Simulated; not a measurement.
## TiPt (Pm-3m): a soft mode frozen in

Aim: this structure of TiPt (Pm-3m) is to be tested for unstable modes, and one is followed downhill.

Program: an electronic-structure code. Level of theory: DFT PBEsol, scalar-relativistic, plane waves, PAW; PAW set soft_1. Results are calculated unless marked as measured.

### 1. The structure

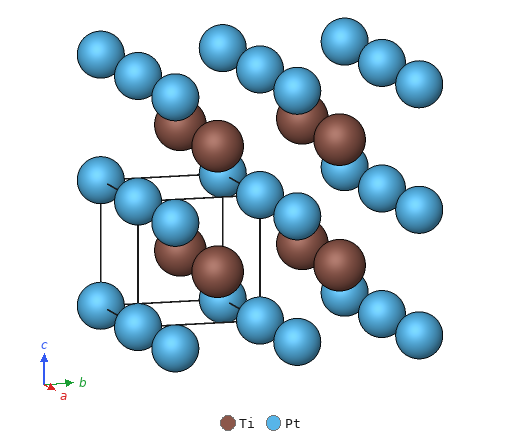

The cell as given, slightly off an axis (titanium brown, platinum blue). 2×2×2 cells are drawn. Some periodic images of atoms are drawn too.

### 2. Phonons on a q mesh

The cell comes from relaxations at this level that are not shown. Stability and thermal properties need the whole zone. Linear response on a 4×4×4 q mesh gives force constants as far as a supercell of that size would.

The input, input.yaml:

```yaml
crystal:
  lattice:
    - [3.1398317154, 0.0, 0.0]
    - [0.0, 3.1398317154, 0.0]
    - [0.0, 0.0, 3.1398317154]
  atoms:
    - { symbol: Ti, position: [0.5, 0.5, 0.5] }
    - { symbol: Pt, position: [0.0, 0.0, 0.0] }
kpoints:
  mp_grid: { grid: [16, 16, 16] }
hamiltonian:
  xc: pbesol
  pseudopotentials: { kind: paw, paw: { folder: soft_1 }, xc_functional: pbe }
scf:
  occupations: { method: methfessel_paxton, width: 0.2 }
output:
  eigenvalues: true
phonons:
  method: dfpt
  qmesh: [4, 4, 4]
  temperatures: { t_max: 1000, t_step: 50 }
  qpath:
    path:
      - [[0.0, 0.0, 0.0], [0.0, 0.5, 0.0], [0.5, 0.5, 0.0], [0.0, 0.0, 0.0], [0.5, 0.5, 0.5], [0.0, 0.5, 0.0]]
      - [[0.5, 0.5, 0.5], [0.5, 0.5, 0.0]]
    npoints: 10
```

On the command line:

```
$ dft run input.yaml --threads 4 --pin off --max-ram 10240MiB --backend cpu --events-out ev --progress --plain --runs-dir out
```

Numbers of over 12 decimals in the logs are rounded to 6 here.

The program printed:

```text
Engine: dft, aarch64-unknown-linux-gnu
Pseudopotentials: kind: paw
Pseudopotential: Ti, paw, valence charge 12, recommended cutoff 420 eV (normal), soft_1/Ti.paw
Pseudopotential: Pt, paw, valence charge 18, recommended cutoff 420 eV (normal), soft_1/Pt.paw
Functional definition: PBEsol
  exchange = pbesol_x
  correlation = pbesol_c
Crystal: 2 atoms, lattice volume = 30.954 Å³
Basis set: ecut = 420 eV, 619 PW (Γ), exchange–correlation on 48×48×48 points (8 copies of the dense FFT grid, shifted against one another)
Bands: 19, of which v1, the nominal top of the filled ones, is band 15 counted from 1 (14 counted from 0)
Symmetry: 48 space group operations
k-points: 165 of 4096
Non-local potential: Ti, projectors of the file, l = 0: 3, l = 1: 2, l = 2: 3, l = 3: 1
Non-local potential: Pt, projectors of the file, l = 0: 3, l = 1: 2, l = 2: 2, l = 3: 1
PAW form: soft (Blöchl's): semilocal exchange-correlation on the pseudo side does not see the compensation charge
PAW frozen core: Ti, regenerated for the run's functional, and the local potential with it (the file was generated under x = pbe(κ = 0.804, μ = 0.219515), c = pbe(β = 0.066725))
PAW frozen core: Pt, regenerated for the run's functional, and the local potential with it (the file was generated under x = pbe(κ = 0.804, μ = 0.219515), c = pbe(β = 0.066725))
PAW one-centre angular grid: Ti, 590 points (default); XC on 64 Gauss nodes
PAW one-centre angular grid: Pt, 590 points (default); XC on 64 Gauss nodes
Initial density: superposition of atomic densities (chi_scale 0.1, normalization cell, long waves kept (reshape's long-wave potential 0.00 eV rms))
Initial wavefunctions: pseudopotential atomic-orbital guess
Functional: x = pbesol(κ = 0.804, μ = 0.123457), c = pbesol(β = 0.046)
SCF iter   1: F=—  HF=-14866.650300 eV  |F-HF|=—  |Δ(HF+E_count)|=         —  Δρ=3.51e-1  dr2=6.68e1  ethr=3.10e-3  ⟨swp⟩=4.5  Hψ=25430  notcnv=0
automatic band count: the SCF goes on with 23 bands, as 19 were too few: they end inside the smearing window of the response
preconditioner: auto → none  [metal: Δε(μ)=0.003 eV  Ē_g=8.199 eV  σ=0.200 eV  W_gap=0.01  n_scr=6 (ndim 8)  ℏωp=25.0 eV  f_vac=0.000  D(μ)=3.45/eV (n_scr^D=56)  sad-step TF]
SCF iter   2: F=—  HF=-14863.866012 eV  |F-HF|=—  |Δ(HF+E_count)|=    2.78e0  S|Δr|=    0.00e0  Δρ=2.72e-1  dr2=4.10e1  ethr=3.10e-3  ⟨swp⟩=2.3  Hψ=7362  notcnv=0  defer=214
SCF iter   3: F=—  HF=-14860.885775 eV  |F-HF|=—  |Δ(HF+E_count)|=    2.98e0  S|Δr|=    0.00e0  Δρ=3.55e-2  dr2=1.83e-1  ethr=3.10e-3  ⟨swp⟩=2.7  Hψ=6474  notcnv=0  defer=211
SCF iter   4: F=—  HF=-14860.860418 eV  |F-HF|=—  |Δ(HF+E_count)|=   2.54e-2  S|Δr|=    0.00e0  Δρ=8.41e-3  dr2=3.04e-2  ethr=6.10e-4  ⟨swp⟩=2.0  Hψ=5717  notcnv=0  defer=196
SCF iter   5: F=—  HF=-14860.857008 eV  |F-HF|=—  |Δ(HF+E_count)|=   3.41e-3  S|Δr|=    0.00e0  Δρ=3.53e-3  dr2=5.72e-3  ethr=1.01e-4  ⟨swp⟩=1.2  Hψ=3601  notcnv=0  defer=196
SCF iter   6: F=—  HF=-14860.856373 eV  |F-HF|=—  |Δ(HF+E_count)|=   6.34e-4  S|Δr|=    0.00e0  Δρ=1.21e-3  dr2=7.42e-4  ethr=1.91e-5  ⟨swp⟩=1.0  Hψ=3563  notcnv=0  defer=196
SCF iter   7: F=—  HF=-14860.856283 eV  |F-HF|=—  |Δ(HF+E_count)|=   9.06e-5  S|Δr|=    0.00e0  Δρ=2.42e-4  dr2=2.70e-5  ethr=2.47e-6  ⟨swp⟩=1.3  Hψ=3614  notcnv=0  defer=196
SCF iter   8: F=—  HF=-14860.856282 eV  |F-HF|=—  |Δ(HF+E_count)|=   5.75e-7  S|Δr|=    0.00e0  Δρ=3.81e-5  dr2=7.88e-7  ethr=8.99e-8  ⟨swp⟩=1.3  Hψ=3719  notcnv=0  defer=196
SCF iter   9: F=—  HF=-14860.856283 eV  |F-HF|=—  |Δ(HF+E_count)|=   5.06e-7  S|Δr|=    0.00e0  Δρ=2.06e-6  dr2=1.91e-9  ethr=2.63e-9  ⟨swp⟩=1.6  Hψ=3776  notcnv=0  defer=196
SCF iter  10: F=—  HF=-14860.856283 eV  |F-HF|=—  |Δ(HF+E_count)|=  8.29e-10  S|Δr|=    0.00e0  Δρ=4.47e-7  dr2=8.86e-11  ethr=6.38e-12  ⟨swp⟩=2.0  Hψ=4855  notcnv=0  defer=196
SCF iter  11: F=-14860.856283 eV  HF=-14860.856283 eV  |F-HF|=5.46e-12  |Δ(HF+E_count)|=  1.46e-11  S|Δr|=    0.00e0  Δρ=5.88e-8  dr2=1.48e-12  ethr=1.00e-12  ⟨swp⟩=10.0  Hψ=16658  notcnv=0
SCF 1 converged in 11 iterations: F = -14860.856283 eV  dr2 = 1.48e-12
  greatest PAW one-centre occupation: 1.000 electrons in one spin orbital (limit 2), on the Pt atom at site 1 (counted from 0), in its partial waves of l = 0
Initial density: read from a saved state, or passed on in memory by an earlier SCF of this step, an earlier step, the calling program or the single point that the run made first
iter 1 solved again at ethr=6.15e-9 eV; its pass at ethr=3.10e-3 eV (dr2=1.84e-6 eV) is discarded
SCF iter   1: F=—  HF=-14860.856283 eV  |F-HF|=—  |Δ(HF+E_count)|=         —  Δρ=4.56e-7  dr2=1.06e-10  ethr=6.15e-9  ⟨swp⟩=3.6  Hψ=22606  notcnv=0
preconditioner: auto → none  [metal: Δε(μ)=0.015 eV  Ē_g=5.116 eV  σ=0.200 eV  W_gap=0.06  n_scr=6 (ndim 8)  ℏωp=25.0 eV  f_vac=0.000  D(μ)=2.86/eV (n_scr^D=32)]
SCF iter   2: F=—  HF=-14860.856283 eV  |F-HF|=—  |Δ(HF+E_count)|=   4.86e-8  S|Δr|=    0.00e0  Δρ=2.69e-7  dr2=3.58e-11  ethr=1.00e-12  ⟨swp⟩=2.3  Hψ=5727  notcnv=0
SCF iter   3: F=—  HF=-14860.856283 eV  |F-HF|=—  |Δ(HF+E_count)|=  1.09e-11  S|Δr|=    0.00e0  Δρ=1.42e-7  dr2=1.03e-11  ethr=1.00e-12  ⟨swp⟩=1.0  Hψ=3135  notcnv=0
SCF iter   4: F=-14860.856283 eV  HF=-14860.856283 eV  |F-HF|=7.28e-12  |Δ(HF+E_count)|=  3.64e-12  S|Δr|=    0.00e0  Δρ=1.01e-7  dr2=5.34e-12  ethr=1.00e-12  ⟨swp⟩=1.1  Hψ=3842  notcnv=0
SCF 2 converged in 4 iterations: F = -14860.856283 eV  dr2 = 5.34e-12
phonons: the bands overlap, so this run is a metal and interpolates without the dipole-dipole term. If the crystal is really an insulator or semiconductor, its LO-TO splitting is missing
NSCF: frozen V_eff on 165 k-points
WARN: eigensolver did not converge in 7 slots of this pass, the one above among them; of largest residual over every band (k=45): 1 band(s) unlocked (lowest unlocked band 22, counted from 0; max residual 1.44e-4 eV among the unlocked bands, 1.44e-4 eV over every band); of lowest unlocked band (k=1): band 22
NSCF: frozen V_eff on 405 k-points
DFPT response loops at q = (0, 0, 0) (fractional): preconditioner auto → Kerker (q_TF=auto, 2.714 Å⁻¹) (partly filled bands, converged f_vac=0.000); β = 1.00, the filter's whole step (`scf.mixing.beta` (0.50) is not read by the response loops under this deck's `scf.mixing.preconditioner`; to damp them name `kerker` or `kerker_dos`, under which they read `scf.mixing.beta`, and type it under 1.00, their step now; both keys bind the ground state too); Broyden in place of MSR1
NSCF: frozen V_eff on 2592 k-points
DFPT response loops at q = (0, 0, 0.25) (fractional): mixed as the last ones told, above
NSCF: frozen V_eff on 1458 k-points
DFPT response loops at q = (0, 0, -0.5) (fractional): mixed as the last ones told, above
NSCF: frozen V_eff on 4608 k-points
DFPT response loops at q = (0, 0.25, 0.25) (fractional): mixed as the last ones told, above
NSCF: frozen V_eff on 2592 k-points
DFPT response loops at q = (0, 0.25, -0.5) (fractional): mixed as the last ones told, above
NSCF: frozen V_eff on 1458 k-points
DFPT response loops at q = (0, -0.5, -0.5) (fractional): mixed as the last ones told, above
NSCF: frozen V_eff on 4352 k-points
DFPT response loops at q = (0.25, 0.25, 0.25) (fractional): mixed as the last ones told, above
NSCF: frozen V_eff on 4608 k-points
DFPT response loops at q = (0.25, 0.25, -0.5) (fractional): mixed as the last ones told, above
NSCF: frozen V_eff on 2592 k-points
DFPT response loops at q = (0.25, -0.5, -0.5) (fractional): mixed as the last ones told, above
NSCF: frozen V_eff on 810 k-points
DFPT response loops at q = (-0.5, -0.5, -0.5) (fractional): mixed as the last ones told, above
SCF converged after 11 iterations
Stability not checked: this state was not tested for a lower state beside it, because cold or Methfessel-Paxton smearing, or corrected tetrahedra, fill the levels in a way that the test cannot read (fill_not_monotonic; see scf.lower_state_search)
Free energy (F): -14860.856283 eV
Harris-Foulkes:  -14860.856283 eV  (|F-HF|=5.46e-12)
Internal energy: -14860.856786 eV  (E = F + TS)
E sigma→0 (E₀):  -14860.856408 eV
Entropy (-TS):   0.000503 eV (0.252 meV/atom)
Fermi energy:    19.307281 eV
--- Per-component energies (eV) ---
  E_band       = -307.282002
  E_kinetic    = 877.951078
  E_local      = -2373.251805  (includes V_loc(G=0)·N_el)
  E_nonlocal   = 268.044705
  E_hartree    = 915.798376
  E_xc         = -347.510174
  E_vxc        = -417.529479  (∫ρ·V_xc dr)
  E_paw        = -10363.065210  (= ΣΔE_a)
  E_vpaw       = -494.094161  (= ΣTr[D̂ρ^β])
  E_aug_tail   = 0.000952  (compensation charges beyond the density's cutoff)
  E_ewald      = -3839.251124
  E_core_change = 0.426416  (= ΣΔE_core)
  E_smearing   = 0.000503  (= −TS)
  E_closure    = 0.000000  (closes the sum)
  Σ components = -14860.856283   (vs F -14860.856283, Δ=0.00e0)
--- Band table (eV; the first three rows and the last of 165) ---
  k-point 0: bands = [... 11 lower, 16.1701, 16.1701, 16.1701, 19.9600, 19.9600, 21.6631, 21.6631, 21.6631, ... 4 higher]
  k-point 1: bands = [... 11 lower, 16.1529, 16.1529, 16.1893, 19.8997, 19.9804, 21.5261, 21.5261, 21.6301, ... 4 higher]
  k-point 2: bands = [... 11 lower, 16.1045, 16.1045, 16.2453, 19.7257, 20.0330, 21.1813, 21.1813, 21.5350, ... 4 higher]
  k-point 164: bands = [... 11 lower, 17.1977, 17.1977, 17.1977, 17.8454, 17.8454, 21.6340, 21.6340, 23.4081, ... 4 higher]
--- Phonons (Γ-DFPT): 2 representative perturbations + reference (Σ response iterations 6) ---
  ASR residual: 6.612e-5 → 0.000e0 eV/Å²; symmetrization residual: 7.091e-6 eV/Å²
  ASR residual per site (eV/Å²): 2.05e-6 6.61e-5
  Γ frequencies (cm⁻¹): 0.00 0.00 0.00 148.93 148.93 148.93
--- Phonons (arbitrary-q DFPT): 10 irreducible q on the 4×4×4 mesh ---
  q = [0.0000, 0.0000, 0.0000] (star 1, of the zone-centre solve; hermiticity 4.52e-6, symmetrization 3.39e-12): -0.00 -0.00 0.00 148.93 148.93 148.93
  q = [0.0000, 0.0000, 0.2500] (star 6, 4 solved perturbations in 4032 linear systems a pass and spin channel, the states on 1296 of 4096 k-point pairs; hermiticity 1.93e-6, symmetrization 2.04e-12): 33.97 33.97 46.07 165.97 165.97 186.71
  q = [0.0000, 0.0000, -0.5000] (star 3, 4 solved perturbations in 2268 linear systems a pass and spin channel, the states on 729 of 4096 k-point pairs; hermiticity 9.51e-14, symmetrization 1.89e-13): 40.58 40.58 42.71 179.72 179.72 244.62
  q = [0.0000, 0.2500, 0.2500] (star 12, 4 solved perturbations in 7056 linear systems a pass and spin channel, the states on 2304 of 4096 k-point pairs; hermiticity 1.96e-6, symmetrization 2.35e-13): -79.15 -65.61 -1.67 157.15 177.64 196.83
  q = [0.0000, 0.2500, -0.5000] (star 12, 6 solved perturbations on 1296 of 4096 k-point pairs; hermiticity 1.31e-6, symmetrization 4.32e-14): -84.57 -76.58 -35.73 173.55 202.85 244.56
  q = [0.0000, -0.5000, -0.5000] (star 3, 4 solved perturbations in 2268 linear systems a pass and spin channel, the states on 729 of 4096 k-point pairs; hermiticity 1.61e-6, symmetrization 2.48e-13): -108.83 -108.83 -76.16 160.05 232.98 232.98
  q = [0.2500, 0.2500, 0.2500] (star 8, 2 solved perturbations on 2176 of 4096 k-point pairs; hermiticity 1.43e-6, symmetrization 4.10e-13): -102.95 -58.72 -58.72 180.46 180.46 188.68
  q = [0.2500, 0.2500, -0.5000] (star 12, 4 solved perturbations in 7056 linear systems a pass and spin channel, the states on 2304 of 4096 k-point pairs; hermiticity 1.56e-6, symmetrization 1.00e-12): -95.97 -83.55 -54.08 174.89 192.73 236.60
  q = [0.2500, -0.5000, -0.5000] (star 6, 4 solved perturbations in 4032 linear systems a pass and spin channel, the states on 1296 of 4096 k-point pairs; hermiticity 1.80e-6, symmetrization 2.72e-13): -81.16 -81.16 -65.22 173.10 231.80 231.80
  q = [-0.5000, -0.5000, -0.5000] (star 1, 2 solved perturbations on 405 of 4096 k-point pairs; hermiticity 1.23e-13, symmetrization 2.81e-12): -45.40 -45.40 -45.40 221.45 221.45 221.45
  sum rule: each row above includes the acoustic sum rule's correction from the zone centre's row sums; it moved no ω² by more than (0.30 cm⁻¹)²
  mesh force constants: q→R imaginary residual 5.11e-18; ASR residual 6.612e-5 → 0.000e0 eV/Å²; symmetrization residual 3.553e-15 eV/Å²
  interpolated dispersion: 62 rows × 6 modes
  density of states and harmonic sums: on the 20×20×20 q-mesh, interpolated from the force constants of a 4×4×4 supercell (no non-analytic term)
  largest difference from the sums on the solved wave vectors: F 5.13e-3 eV, S 9.23e-6 and C_V 2.41e-6 eV/K
  zero-point energy: 0.036765 eV/cell   skipped modes (ω ≤ 0): 714, of them read as no rigid motion or as one in doubt: 711 (2.606e0 modes/cell left out, lowest -108.83 cm⁻¹)   left out of the sums: 4.34e-1 of the cell's modes: C_V's classical limit lies that fraction below 3 k_B per atom; for a crystal, a wire or a layer, F and S can be off by more, and a phonons.interpolated_qmesh denser along its periods is the remedy for the sampling
```

Run time: 9 min. Hardware: 4 threads of Arm Neoverse V2, shared host; peak memory 3.7 GiB.

Reading the cycles: dr2 is the Hartree energy of the density residual (eV), the measure of convergence; HF is the Harris–Foulkes estimate of the energy, which meets the free energy F at convergence.

Numbers from this step:

- volume per atom: 15.48 Å³
- gap on the k-mesh: 0 eV
- sum-rule residual before enforcement: 6.61e-5 eV/Å²
- lowest frequency on the path: -108.8 cm⁻¹
- point group: m-3m
- highest frequency on the path or at a solved wavevector: 246.2 cm⁻¹
- highest optical mode at the zone centre (no LO-TO term): 148.9 cm⁻¹
- lowest optical zone-centre mode: 148.9 cm⁻¹
- lowest mode on the q mesh (acoustic modes at Γ apart): -108.8 cm⁻¹

Frequencies (cm⁻¹) solved at each irreducible wavevector; negative means imaginary. Frequencies by wavevector, by row:

| q in reciprocal lattice units | star | mode 1 | mode 2 | mode 3 | mode 4 | mode 5 | mode 6 |
| --- | --- | --- | --- | --- | --- | --- | --- |
| 0 0 0 | 1 | 0 | 0 | 0 | 148.9 | 148.9 | 148.9 |
| 0 0 0.25 | 6 | 34 | 34 | 46.1 | 166 | 166 | 186.7 |
| 0 0 -0.5 | 3 | 40.6 | 40.6 | 42.7 | 179.7 | 179.7 | 244.6 |
| 0 0.25 0.25 | 12 | -79.2 | -65.6 | -1.7 | 157.2 | 177.6 | 196.8 |
| 0 0.25 -0.5 | 12 | -84.6 | -76.6 | -35.7 | 173.6 | 202.8 | 244.6 |
| 0 -0.5 -0.5 | 3 | -108.8 | -108.8 | -76.2 | 160.1 | 233 | 233 |
| 0.25 0.25 0.25 | 8 | -103 | -58.7 | -58.7 | 180.5 | 180.5 | 188.7 |
| 0.25 0.25 -0.5 | 12 | -96 | -83.5 | -54.1 | 174.9 | 192.7 | 236.6 |
| 0.25 -0.5 -0.5 | 6 | -81.2 | -81.2 | -65.2 | 173.1 | 231.8 | 231.8 |
| -0.5 -0.5 -0.5 | 1 | -45.4 | -45.4 | -45.4 | 221.4 | 221.4 | 221.4 |

Interpolated from a 4×4×4 q mesh. Phonon branches along the path, in cm⁻¹:

| point | branch 1 | branch 2 | branch 3 | branch 4 | branch 5 | branch 6 |
| --- | --- | --- | --- | --- | --- | --- |
| Γ | 0 | 0 | 0 | 149 | 149 | 149 |
| X | 41 | 41 | 43 | 180 | 180 | 245 |
| M | -109 | -109 | -76 | 160 | 233 | 233 |
| Γ | 0 | 0 | 0 | 149 | 149 | 149 |
| R | -45 | -45 | -45 | 222 | 222 | 222 |
| X | 41 | 41 | 43 | 180 | 180 | 245 |
| jump to R | -45 | -45 | -45 | 222 | 222 | 222 |
| M | -109 | -109 | -76 | 160 | 233 | 233 |

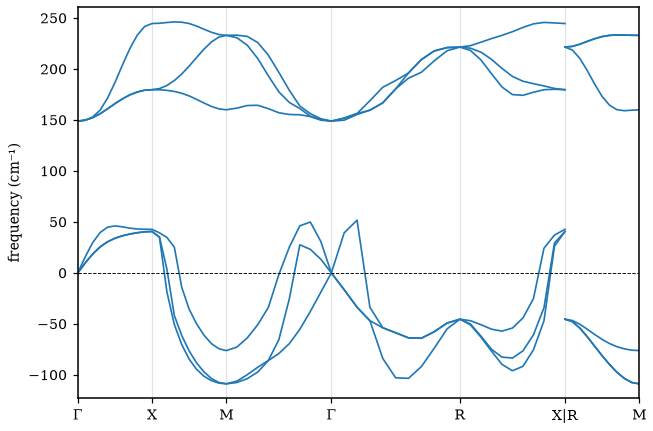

Phonon branches along the path.

Symmetry leaves 10 wavevectors to solve. The lowest mode among them, the acoustic zeros apart, lies at q = (0, -0.5, -0.5) and is imaginary, 108.8i cm⁻¹, so the energy falls along it.

### 3. The mode frozen in, largest atomic shift 0 Å

The mode followed lies at q = (0, -0.5, -0.5) with frequency 108.8i cm⁻¹ and is 2-fold degenerate, the softest among the wavevectors solved. At small amplitude the distorted cell has space group no. 51 by a symmetry search on the positions. The undistorted cell that holds it gives the zero of energy on the same k mesh.

System of this step: TiPt. It takes space group Pm-3m (No. 221, cubic). Conventional cell: a = 3.140 Å, b = 3.140 Å, c = 3.140 Å, α = 90.00°, β = 90.00°, γ = 90.00°. Nearest to Ti lie 8 Pt at 2.72 Å. Nearest to Pt lie 8 Ti at 2.72 Å. Farther neighbours are not listed.

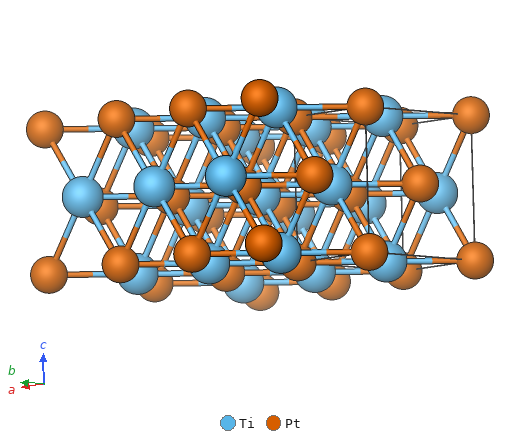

The cell of this step (titanium blue, platinum orange). 3×2×1 cells are drawn. Some periodic images of atoms are drawn too.

input.yaml, the sections that differ from step 2:

```yaml
crystal:
  lattice:
    - [-3.1398317154, 0.0, 0.0]
    - [0.0, -3.1398317154, -3.1398317154]
    - [0.0, -3.1398317154, 3.1398317154]
  atoms:
    - { symbol: Ti, position: [0.5, 0.0, 0.5] }
    - { symbol: Ti, position: [0.5, 0.5, 0.0] }
    - { symbol: Pt, position: [0.0, 0.5, 0.5] }
    - { symbol: Pt, position: [0.0, 1.0, 1.0] }
kpoints:
  mp_grid: { grid: [14, 10, 10] }
output:
  forces: true
  stress: true
  eigenvalues: true
# hamiltonian, scf: as in step 2
# phonons: removed
```

The program printed:

```text
[...]
Crystal: 4 atoms, lattice volume = 61.908 Å³
Basis set: ecut = 420 eV, 1243 PW (Γ), exchange–correlation on 48×60×60 points (8 copies of the dense FFT grid, shifted against one another)
Bands: 36, of which v1, the nominal top of the filled ones, is band 30 counted from 1 (29 counted from 0)
Symmetry: 32 space group operations
[...]
k-points: 168 of 1400
[...]
k-point 0: bands = [... 26 lower, 17.7757, 18.4185, 19.3001, 19.3001, 19.9602, 19.9612, 20.3798, 21.5668, ... 8 higher]
  k-point 1: bands = [... 26 lower, 17.4339, 18.0654, 19.3194, 19.5289, 19.9108, 19.9621, 20.3118, 21.4504, ... 8 higher]
  k-point 2: bands = [... 26 lower, 16.7690, 17.2851, 19.2934, 19.7876, 19.8335, 19.9659, 20.1282, 20.9574, ... 8 higher]
  k-point 167: bands = [... 26 lower, 18.4190, 18.4190, 19.2978, 19.2978, 19.3010, 19.3010, 20.3795, 20.3795, ... 8 higher]
[key lines of the parts left out:]
SCF converged after 9 iterations
Free energy (F): -29721.715675 eV
Fermi energy:    19.311172 eV
P = ⅓ Tr σ = -0.0354 GPa (-0.354 kbar)
```

It took 5.8 s on 4 threads; peak memory 0.59 GiB; 22 s of CPU time.

Numbers from this step:

```
pressure                         : -0.03539 GPa
energy from the undistorted cell : 0 meV/atom
```

The run ends at a pressure of -0.04 GPa.

### 4. The mode frozen in, largest atomic shift 0.22 Å

The atoms are moved along the unstable eigenvector, the largest shift by 0.22 Å, with the cell fixed.

input.yaml, the sections that differ from step 3:

```yaml
crystal:
  lattice:
    - [-3.1398317154, 0.0, 0.0]
    - [0.0, -3.1398317154, -3.1398317154]
    - [0.0, -3.1398317154, 3.1398317154]
  atoms:
    - { symbol: Ti, position: [0.5, -0.0409982833, 0.5] }
    - { symbol: Ti, position: [0.5, 0.5409982833, 0.0] }
    - { symbol: Pt, position: [0.0, 0.4504548314, 0.5] }
    - { symbol: Pt, position: [0.0, 1.0495451686, 1.0] }
# kpoints, hamiltonian, scf, output: as in step 3
```

The program printed:

```text
[...]
Crystal: 4 atoms, lattice volume = 61.908 Å³
Basis set: ecut = 420 eV, 1243 PW (Γ), exchange–correlation on 48×60×60 points (8 copies of the dense FFT grid, shifted against one another)
Bands: 36, of which v1, the nominal top of the filled ones, is band 30 counted from 1 (29 counted from 0)
Symmetry: 8 space group operations
[...]
k-points: 288 of 1400
[...]
k-point 0: bands = [... 26 lower, 17.4577, 18.2911, 19.1079, 19.3136, 19.6441, 19.8341, 20.2737, 21.4767, ... 2 higher]
  k-point 1: bands = [... 26 lower, 17.2155, 18.0302, 19.2176, 19.3652, 19.6585, 19.8251, 20.2637, 21.4379, ... 2 higher]
  k-point 2: bands = [... 26 lower, 16.8375, 17.3484, 19.0807, 19.4930, 19.6665, 20.0920, 20.2491, 20.9898, ... 2 higher]
  k-point 287: bands = [... 26 lower, 18.2269, 18.2269, 19.2948, 19.2948, 19.3160, 19.3160, 20.1878, 20.1878, ... 2 higher]
[key lines of the parts left out:]
SCF converged after 9 iterations
Free energy (F): -29721.830786 eV
Fermi energy:    19.158328 eV
P = ⅓ Tr σ = -0.9786 GPa (-9.786 kbar)
```

It took 9.7 s on 4 threads; peak memory 0.7 GiB; 37 s of CPU time.

This step gave:

```
pressure                         : -0.9786 GPa
energy from the undistorted cell : -28.45 meV/atom
```

The energy, extrapolated to zero smearing, is -28.45 meV/atom against the undistorted cell.

The run ends at a pressure of -0.98 GPa, with forces up to 0.37 eV/Å.

[end of part 1 of 3]

[Logs are printed without paths, hosts, clocks, repeated set-up lines and the standing remarks that a program may print on its own settings, such as how far it seeks lower states.]

[Hosts, paths, dates, database ids (printed as entryN), source tags and the programs' standing remarks are cut or masked in the printed files.]
